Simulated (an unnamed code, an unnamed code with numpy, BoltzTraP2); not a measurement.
# Ca2Si: electron mobility, acoustic against temperature, fitted and tested on a withheld row

System: Ca2Si, 2 Ca and 1 Si in the cell, space group Fm-3m. Cell as run: a = 4.951, b = 4.951, c = 4.951 Å, angles 60.0, 60.0, 60.0°, 3 atoms. From the study “What limits the mobility in Ca2Si”.

Method: DFT LDA, scalar-relativistic, plane waves, PAW (unnamed code). Settings shared by all rows: cutoff 420 eV. The relaxation-time mobilities include in-scattering, computed again from the inputs after a first pass without it. The continuum model cannot tell whether a carrier traps itself on a few atoms, as holes do in many halides and oxides. Two models stand side by side: the polaron model dresses the carrier and counts polar modes alone, while the relaxation-time model keeps the bare mass and adds acoustic and impurity scattering, so their mobilities need not agree. Hellwarth's formula also reads low where kT is well under the phonon energy, by about 3kT/2ħω. These are closed-form models on parabolic, isotropic bands, good for trends.

Models at n = N_ionised = 1e16 cm^-3; no intervalley or optical deformation scattering.

Results; the value marked ? is withheld:

```csv
temperature (K),"electron mobility, acoustic (cm²/Vs)"
100,16000
150,8720
200,5670
300,3080
400,2000
500,?
700,866
```

Q: Choose a law, fit it, and give the withheld electron mobility, acoustic (temperature = 500 K).

**Law.** Phonon-limited mobilities often follow a power of the temperature over a limited range, a straight line of ln μ against ln T. Only rows from 200 K up are used. In symbols, ln μ = c0 + c1 ln T, with electron mobility, acoustic in cm²/Vs.

**Fit.** Least squares on 4 rows: the means are 5.88617 for ln T and 7.7601 for ln μ; the sums about the means are Sxx = 0.832076 and Sxy = -1.24786. So c1 = Sxy/Sxx = -1.4997 and c0 = 7.7601 − c1 × 5.88617 = 16.588.

```csv
temperature (K),ln T,ln μ,computed,fit,computed − fit
200,5.2983,8.6429,5670,5665.4,4.6
300,5.7038,8.0327,3080,3084.1,-4.1
400,5.9915,7.6009,2000,2003.3,-3.3
700,6.5511,6.7639,866,865.5,0.5
```

The exponent is c1 = -1.5, so μ goes as T^-1.5 over this range. This recovers the T^(−3/2) law that the deformation-potential formula has built in.

**Prediction.** At temperature = 500 K, ln T = 6.2146, the fit gives ln μ = 7.2680, so the law predicts 1433.6 cm²/Vs. The computed value is 1430 cm²/Vs, 3.6 below the prediction (0.3 % of it). The row lies between fitted rows, so this is an interpolation.

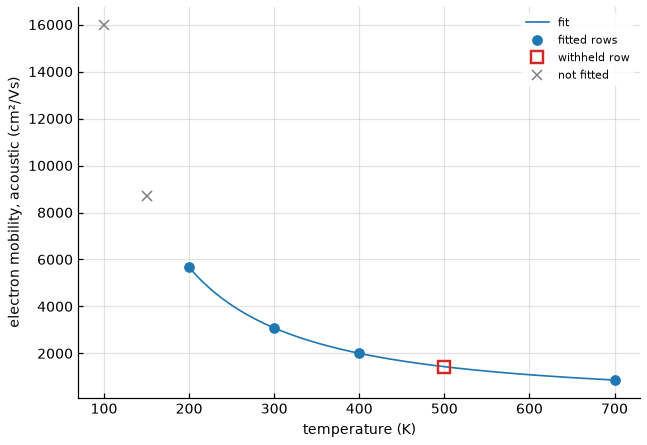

The rows, the fitted law and the withheld row.

Wall times in the study that this comes from, which may hold more runs than are used here (LDA, Ca2Si, 3 atoms), all on 2 threads of Arm Neoverse V2, shared host:

| program | run | k-mesh | cutoff | dense mesh | runs | wall time |
| --- | --- | --- | --- | --- | --- | --- |
| unnamed code | SCF | 4×4×4 | 420 eV | – | 1 | 0.65 s |
| unnamed code | cell relaxation | 8×8×8 | 420 eV | – | 2 | 3.1 to 4.3 s each |
| unnamed code | SCF | 8×8×8 | 420 eV | – | 2 | 1.6 to 1.9 s each |
| unnamed code | SCF, dense-mesh levels and bands, from a saved state | 8×8×8 | 420 eV | 14×14×14 | 1 | 4.2 s |
| unnamed code | SCF and states at listed k-points, from a saved state | 8×8×8 | 420 eV | – | 1 | 3.8 s |
| BoltzTraP2 | BoltzTraP2 interpolation and integration | – | – | 14×14×14 | 1 | 3.8 s |
| unnamed code | SCF and states at listed k-points | 8×8×8 | 420 eV | – | 4 | 1.6 to 2.9 s each |
| unnamed code | relaxation of atoms and states at listed k-points | 8×8×8 | 420 eV | – | 2 | 7.9 to 8.2 s each |
| unnamed code | DFPT phonons | 8×8×8 | 420 eV | – | 1 | 43 s |

[Launcher and loader lines and one remark on files are left out of these logs.]

[Logs are printed without paths, hosts, clocks, repeated set-up lines and the standing remarks that a program may print on its own settings, such as how far it seeks lower states.]

[Hosts, paths, dates, database ids (printed as entryN), source tags and the programs' standing remarks are cut or masked in the printed files.]
